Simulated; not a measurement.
**GaAs: geometry relaxation (part 1 of 2)**

System: GaAs (P6₃mc, 4 atoms in the cell).
Method: DFT, PBE, plane waves, PAW, no spin polarisation.

The structure derives from a Materials Project entry.

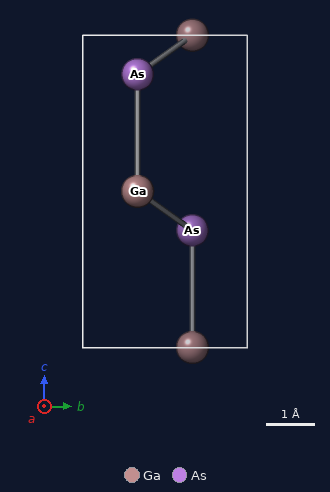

Figure 1. The structure as given in the input (ball-and-stick view of the cell of the calculation, along the a axis). Near neighbours in the crystal (not all of them lie inside the picture): Ga has 4 As at 2.47 to 2.49 Å; As has 4 Ga at 2.47 to 2.49 Å.

Key numbers:

```json
{"quantity": "outcome", "value": "converged"}
{"quantity": "space group (tolerance 0.01 Å)", "value": "P6₃mc (186)"}
{"quantity": "electrons treated", "value": "56"}
{"quantity": "free energy", "value": "−17279.6689 eV"}
{"quantity": "Fermi energy", "value": "7.725 eV"}
{"quantity": "gap on the k-point mesh", "value": "0.17 eV"}
{"quantity": "pressure", "value": "−0.01 GPa"}
{"quantity": "final volume", "value": "94.78 Å³"}
{"quantity": "largest force (length of the vector) at the end", "value": "under 0.001 eV/Å"}
{"quantity": "final cell", "value": "a = 4.050 Å, b = 4.050 Å, c = 6.671 Å, α = 90.00°, β = 90.00°, γ = 120.00°"}
{"quantity": "hardware", "value": "2 threads of Intel Xeon @ 2.50GHz (Skylake/Cascade Lake), 189 GiB of memory available, shared host"}
{"quantity": "wall time", "value": "67 s (CPU time 84 s)"}
{"quantity": "peak memory", "value": "0.39 GiB"}
```

Settings chosen away from the usual ones: scf.eigensolver.kind set to davidson; basis.precision set to f64; kpoints.mp_grid.grid set to [8, 8, 4] (from [12, 12, 6]). These settings are looser than, or depart from, a standard set-up, so the numbers are not reference values for this system.

Input file:
```yaml
crystal:
  lattice:
    - [4.0374226406, 0.0, 0.0]
    - [-2.0187113203, 3.4965105726, 0.0]
    - [0.0, 0.0, 6.6342188346]
  atoms:
    - { symbol: Ga, position: [0.3333333333, 0.6666666667, 0.0006951201] }
    - { symbol: Ga, position: [0.6666666667, 0.3333333333, 0.5006951201] }
    - { symbol: As, position: [0.3333333333, 0.6666666667, 0.3753048799] }
    - { symbol: As, position: [0.6666666667, 0.3333333333, 0.8753048799] }
basis:
  ecutwfc: 420
  precision: f64
kpoints:
  mp_grid: { grid: [8, 8, 4] }
hamiltonian:
  xc: pbe
scf:
  occupations: { method: gaussian, width: 0.01 }
  eigensolver: { kind: davidson }
output:
  forces: true
  eigenvalues: true
  stress: true
relax:
  adjacent_minimum: "off"
  f_tol: 0.005
  max_steps: 80
  cell: { stress_tol: 0.05 }
```

Run as:
```bash
dft run input.yaml --threads 2 --pin off --max-ram 5120MiB --backend cpu --events-out ev --progress --plain --runs-dir out
```

Output:
```
The last accepted step is kept in [file] (removed where the run ends without a failure and the disk answers)
Engine: dft, x86_64-unknown-linux-gnu
Pseudopotentials: kind: paw
Pseudopotential: Ga, paw, valence charge 13, recommended cutoff 420 eV (normal), Ga.paw
Pseudopotential: As, paw, valence charge 15, recommended cutoff 420 eV (normal), As.paw
Functional definition: PBE
  parameter kappa = 0.804
  parameter beta = 0.06672455060314922
  exchange = pbe_x(kappa = kappa, mu = beta*pi^2/3)
  correlation = pbe_c(beta = beta)
Crystal: 4 atoms, lattice volume = 93.655 Å³
Basis set: ecut = 420 eV, 1811 PW (Γ), exchange–correlation on 54×54×90 points (8 copies of the dense FFT grid, shifted against one another)
Bands: 34, of which v1, the nominal top of the filled ones, is band 28 counted from 1 (27 counted from 0)
Symmetry: 12 space group operations
Space group: P63mc (ITA 186), of the structure as read, at distance tolerance 4.5e-5 Å
k-points: 30 of 256 (time reversal used)
Non-local potential: Ga, projectors of the file, l = 0: 2, l = 1: 2, l = 2: 3, l = 3: 1
Non-local potential: As, projectors of the file, l = 0: 2, l = 1: 2, l = 2: 3, l = 3: 1
PAW form: soft (Blöchl's): semilocal exchange-correlation on the pseudo side does not see the compensation charge
PAW one-centre angular grid: Ga, 590 points (default); XC on 64 Gauss nodes
PAW one-centre angular grid: As, 590 points (default); XC on 64 Gauss nodes
Initial density: superposition of atomic densities (neutral atoms: chi_scale 0, normalization atom), corrected by the library's trained network
Initial wavefunctions: pseudopotential atomic-orbital guess
Functional: x = pbe(κ = 0.804, μ = 0.2195149727645171), c = pbe(β = 0.06672455060314922)
SCF iter   1: F=—  HF=-17279.666263 eV  |F-HF|=—  |Δ(HF+E_count)|=         —  Δρ=1.46e-3  dr2=3.68e-3  ethr=1.77e-3  ⟨swp⟩=6.4  Hψ=3958  notcnv=0
preconditioner: auto → Resta (q_TF=auto, 2.504 Å⁻¹)  ε∞=3.5  [insulator: Δε(μ)=0.260 eV  Ē_g=14.507 eV  σ=0.010 eV  W_gap=1.00  n_scr=22 (ndim 8)  ℏωp=23.0 eV  f_vac=0.092  D(μ)=0.00/eV (n_scr^D=0)  ε∞_Penn≈3.5]
SCF iter   2: F=—  HF=-17279.666168 eV  |F-HF|=—  |Δ(HF+E_count)|=   9.45e-5  Δρ=6.81e-4  dr2=7.57e-4  ethr=6.57e-6  ⟨swp⟩=3.3  Hψ=2824  notcnv=0
SCF iter   3: F=—  HF=-17279.666201 eV  |F-HF|=—  |Δ(HF+E_count)|=   3.27e-5  Δρ=2.48e-4  dr2=9.43e-5  ethr=1.35e-6  ⟨swp⟩=3.0  Hψ=2354  notcnv=0
SCF iter   4: F=—  HF=-17279.666204 eV  |F-HF|=—  |Δ(HF+E_count)|=   2.82e-6  Δρ=1.13e-4  dr2=1.83e-5  ethr=1.68e-7  ⟨swp⟩=3.8  Hψ=2528  notcnv=0
iter 5 solved again at ethr=2.44e-9 eV; its pass at ethr=3.28e-8 eV (dr2=1.37e-6 eV) is discarded
SCF iter   5: F=—  HF=-17279.666221 eV  |F-HF|=—  |Δ(HF+E_count)|=   1.73e-5  Δρ=5.07e-5  dr2=1.36e-6  ethr=2.44e-9  ⟨swp⟩=2.9  Hψ=4590  notcnv=0
SCF iter   6: F=—  HF=-17279.666220 eV  |F-HF|=—  |Δ(HF+E_count)|=   1.42e-6  Δρ=1.84e-5  dr2=1.90e-7  ethr=2.43e-9  ⟨swp⟩=4.0  Hψ=3000  notcnv=0
SCF iter   7: F=-17279.666220 eV  HF=-17279.666220 eV  |F-HF|=6.89e-9  |Δ(HF+E_count)|=   3.44e-7  Δρ=4.34e-6  dr2=1.32e-8  ethr=3.39e-10  ⟨swp⟩=3.2  Hψ=2416  notcnv=0
SCF 1 converged in 7 iterations: F = -17279.666220 eV  dr2 = 1.32e-8
  Residual-converged pass: ⟨swp⟩=3.0  Hψ=2502  notcnv=0  max |occ|·‖R‖ = 6.2e-6 eV (tolerance 6.7e-6 eV)  dr2=1.47e-8  dr2_onsite=1.90e-8  max |Δocc| = 2.2e-84
  greatest PAW one-centre occupation: 0.999 electrons in one spin orbital (limit 2), on the As atom at site 2 (counted from 0), in its partial waves of l = 2
relax step   1: F+E_penalty+E_count = -17279.66622005 eV  Δ(F+E_penalty+E_count) = +0.000e0 eV  max|allowed force component| = 1.052e-2 eV/Å  Δτ_max = 0.0000 Å  P = +0.743 GPa  Ω = 93.655 Å³  (7 SCF iters, dr2 threshold 1.00e-7 eV, accepted)
Crystal: 4 atoms, lattice volume = 94.611 Å³
Initial density: handed on by an earlier stage of this run
Initial wavefunctions: those handed on with the density
iter 1 solved again at ethr=3.16e-6 eV; its pass at ethr=1.00e-1 eV (dr2=1.77e-3 eV) is discarded
SCF iter   1: F=—  HF=-17279.668656 eV  |F-HF|=—  |Δ(HF+E_count)|=         —  Δρ=5.19e-4  dr2=2.32e-4  ethr=3.16e-6  ⟨swp⟩=5.8  Hψ=6215  notcnv=0
preconditioner: auto → Resta (q_TF=auto, 2.500 Å⁻¹)  ε∞=3.5  [insulator: Δε(μ)=0.180 eV  Ē_g=14.451 eV  σ=0.010 eV  W_gap=1.00  n_scr=22 (ndim 8)  ℏωp=22.9 eV  f_vac=0.088  D(μ)=0.00/eV (n_scr^D=0)  ε∞_Penn≈3.5]
SCF iter   2: F=—  HF=-17279.668621 eV  |F-HF|=—  |Δ(HF+E_count)|=   3.52e-5  Δρ=3.01e-4  dr2=9.14e-5  ethr=4.15e-7  ⟨swp⟩=2.0  Hψ=1868  notcnv=0
iter 3 solved again at ethr=5.58e-9 eV; its pass at ethr=1.63e-7 eV (dr2=3.13e-6 eV) is discarded
SCF iter   3: F=—  HF=-17279.668623 eV  |F-HF|=—  |Δ(HF+E_count)|=   2.82e-6  Δρ=4.94e-5  dr2=3.29e-6  ethr=5.58e-9  ⟨swp⟩=3.3  Hψ=4589  notcnv=0
SCF iter   4: F=—  HF=-17279.668624 eV  |F-HF|=—  |Δ(HF+E_count)|=   4.54e-7  Δρ=3.45e-5  dr2=1.04e-6  ethr=5.58e-9  ⟨swp⟩=4.0  Hψ=2845  notcnv=0
SCF iter   5: F=-17279.668625 eV  HF=-17279.668625 eV  |F-HF|=1.48e-7  |Δ(HF+E_count)|=   1.45e-6  Δρ=1.40e-5  dr2=1.81e-7  ethr=1.86e-9  ⟨swp⟩=3.0  Hψ=2400  notcnv=0
the search or the solves at the SCF's close seem to have found levels that the self-consistency loop had missed (the run counts 1). By its estimate they hold under 1e-12 electrons; where the run keeps them, the occupations were computed again with them
SCF 2 converged in 5 iterations: F = -17279.668625 eV  dr2 = 1.81e-7
  Residual-converged pass: ⟨swp⟩=3.0  Hψ=2391  notcnv=0  max |occ|·‖R‖ = 1.3e-5 eV (tolerance 1.3e-5 eV)  dr2=1.86e-7  dr2_onsite=2.63e-7  max |Δocc| = 2.1e-40
relax step   2: F+E_penalty+E_count = -17279.66862525 eV  Δ(F+E_penalty+E_count) = -2.405e-3 eV  max|allowed force component| = 1.354e-2 eV/Å  Δτ_max = 0.0030 Å  P = +0.097 GPa  Ω = 94.611 Å³  energy of the carried Pulay correction = -1.948e-4 eV  (5 SCF iters, dr2 threshold 4.00e-7 eV, accepted)
Crystal: 4 atoms, lattice volume = 94.781 Å³
iter 1 solved again at ethr=3.40e-7 eV; its pass at ethr=1.00e-1 eV (dr2=1.90e-4 eV) is discarded
SCF iter   1: F=—  HF=-17279.668735 eV  |F-HF|=—  |Δ(HF+E_count)|=         —  Δρ=2.05e-4  dr2=2.36e-5  ethr=3.40e-7  ⟨swp⟩=6.7  Hψ=5942  notcnv=1
preconditioner: auto → Resta (q_TF=auto, 2.499 Å⁻¹)  ε∞=3.5  [insulator: Δε(μ)=0.174 eV  Ē_g=14.446 eV  σ=0.010 eV  W_gap=1.00  n_scr=22 (ndim 8)  ℏωp=22.9 eV  f_vac=0.087  D(μ)=0.00/eV (n_scr^D=0)  ε∞_Penn≈3.5]
SCF iter   2: F=—  HF=-17279.668716 eV  |F-HF|=—  |Δ(HF+E_count)|=   1.94e-5  Δρ=1.13e-4  dr2=8.43e-6  ethr=4.22e-8  ⟨swp⟩=2.0  Hψ=1860  notcnv=0
iter 3 solved again at ethr=5.97e-10 eV; its pass at ethr=1.51e-8 eV (dr2=3.34e-7 eV) is discarded
SCF iter   3: F=—  HF=-17279.668715 eV  |F-HF|=—  |Δ(HF+E_count)|=   4.72e-7  Δρ=2.00e-5  dr2=3.92e-7  ethr=5.97e-10  ⟨swp⟩=4.0  Hψ=5070  notcnv=0
eigensolver tolerance schedule calibrated: the retry pair's looser diagonalisation under-reported the residual by θ = 0.15 (0.10/decade); ethr = c·dr2/N_el runs at the constant in force after the calibration composes with the one it found (an armed cap, an earlier calibration), c = 9.2e-2
SCF iter   4: F=—  HF=-17279.668715 eV  |F-HF|=—  |Δ(HF+E_count)|=   1.47e-7  Δρ=1.37e-5  dr2=1.52e-7  ethr=5.97e-10  ⟨swp⟩=4.0  Hψ=2689  notcnv=0
SCF iter   5: F=-17279.668715 eV  HF=-17279.668715 eV  |F-HF|=9.38e-9  |Δ(HF+E_count)|=   1.07e-7  Δρ=5.06e-6  dr2=2.37e-8  ethr=2.50e-10  ⟨swp⟩=3.1  Hψ=2403  notcnv=0
the search or the solves at the SCF's close seem to have found levels that the self-consistency loop had missed (the run counts 1). By its estimate they hold under 1e-12 electrons; where the run keeps them, the occupations were computed again with them
SCF 3 converged in 5 iterations: F = -17279.668715 eV  dr2 = 2.37e-8
  Residual-converged pass: ⟨swp⟩=3.1  Hψ=2388  notcnv=0  max |occ|·‖R‖ = 4.5e-6 eV (tolerance 4.6e-6 eV)  dr2=2.54e-8  dr2_onsite=1.47e-8  max |Δocc| = 5.8e-40
relax step   3: F+E_penalty+E_count = -17279.66871523 eV  Δ(F+E_penalty+E_count) = -8.998e-5 eV  max|allowed force component| = 2.652e-4 eV/Å  Δτ_max = 0.0016 Å  P = -0.008 GPa  Ω = 94.781 Å³  energy of the carried Pulay correction = -2.292e-4 eV  (5 SCF iters, dr2 threshold 4.80e-8 eV, accepted)
Basis set: ecut = 420 eV, 1811 PW (Γ), exchange–correlation on 60×60×90 points (8 copies of the dense FFT grid, shifted against one another)
Initial wavefunctions: pseudopotential atomic-orbital guess (no wavefunctions were taken with the density)
iter 1 solved again at ethr=2.04e-5 eV; its pass at ethr=1.00e-1 eV (dr2=1.14e-2 eV) is discarded
SCF iter   1: F=—  HF=-17279.667604 eV  |F-HF|=—  |Δ(HF+E_count)|=         —  Δρ=2.26e-4  dr2=1.14e-6  ethr=2.04e-5  ⟨swp⟩=10.9  Hψ=7490  notcnv=2
eigensolver tolerance schedule: the retry pair's looser diagonalisation over-reported the residual by 10039.88 of it (diagonalisation noise at an unbounded share of the residual, at the tolerance the schedule requests for it); recorded, not acted on — ethr = c·dr2/N_el stays at c = 1.0e-1
preconditioner: auto → Resta (q_TF=auto, 2.499 Å⁻¹)  ε∞=3.5  [insulator: Δε(μ)=0.175 eV  Ē_g=14.447 eV  σ=0.010 eV  W_gap=1.00  n_scr=22 (ndim 8)  ℏωp=22.9 eV  f_vac=0.088  D(μ)=0.00/eV (n_scr^D=0)  ε∞_Penn≈3.5]
SCF iter   2: F=—  HF=-17279.668605 eV  |F-HF|=—  |Δ(HF+E_count)|=   1.00e-3  Δρ=1.15e-4  dr2=3.20e-7  ethr=2.03e-9  ⟨swp⟩=5.1  Hψ=3545  notcnv=0  defer=1
iter 3 solved again at ethr=4.49e-11 eV; its pass at ethr=5.72e-10 eV (dr2=2.51e-8 eV) is discarded
SCF iter   3: F=—  HF=-17279.668928 eV  |F-HF|=—  |Δ(HF+E_count)|=   3.23e-4  Δρ=2.29e-5  dr2=2.58e-8  ethr=4.49e-11  ⟨swp⟩=2.1  Hψ=4259  notcnv=0
SCF iter   4: F=—  HF=-17279.668941 eV  |F-HF|=—  |Δ(HF+E_count)|=   1.31e-5  Δρ=2.21e-6  dr2=3.75e-9  ethr=4.49e-11  ⟨swp⟩=4.0  Hψ=2700  notcnv=0
SCF iter   5: F=—  HF=-17279.668942 eV  |F-HF|=—  |Δ(HF+E_count)|=   3.50e-8  Δρ=8.58e-7  dr2=1.23e-9  ethr=6.69e-12  ⟨swp⟩=3.0  Hψ=2312  notcnv=0
SCF iter   6: F=—  HF=-17279.668942 eV  |F-HF|=—  |Δ(HF+E_count)|=   5.51e-9  Δρ=3.67e-7  dr2=2.56e-10  ethr=2.20e-12  ⟨swp⟩=3.0  Hψ=2398  notcnv=0
SCF iter   7: F=—  HF=-17279.668942 eV  |F-HF|=—  |Δ(HF+E_count)|=  8.00e-11  Δρ=2.28e-7  dr2=6.50e-11  ethr=1.00e-12  ⟨swp⟩=3.0  Hψ=2011  notcnv=0
SCF iter   8: F=-17279.668942 eV  HF=-17279.668942 eV  |F-HF|=7.28e-12  |Δ(HF+E_count)|=  4.44e-10  Δρ=6.56e-8  dr2=4.41e-12  ethr=1.00e-12  ⟨swp⟩=2.9  Hψ=1911  notcnv=0
SCF 4 converged in 8 iterations: F = -17279.668942 eV  dr2 = 4.41e-12
  Residual-converged pass: ⟨swp⟩=3.3  Hψ=2714  notcnv=0  max |occ|·‖R‖ = 1.3e-7 eV (tolerance 1.3e-7 eV)  dr2=3.88e-12  dr2_onsite=1.01e-12  max |Δocc| = 2.5e-40
  greatest PAW one-centre occupation: 0.999 electrons in one spin orbital (limit 2), on the As atom at site 3 (counted from 0), in its partial waves of l = 2
relax step   4: F+E_penalty+E_count = -17279.66894152 eV  Δ(F+E_penalty+E_count) = -2.263e-4 eV  max|allowed force component| = 2.962e-4 eV/Å  Δτ_max = 0.0000 Å  P = -0.008 GPa  Ω = 94.781 Å³  stress off target by 2.03e-2 GPa  SCF on the basis re-selected at this cell (its energy is not comparable with the rows above)  (8 SCF iters)
```
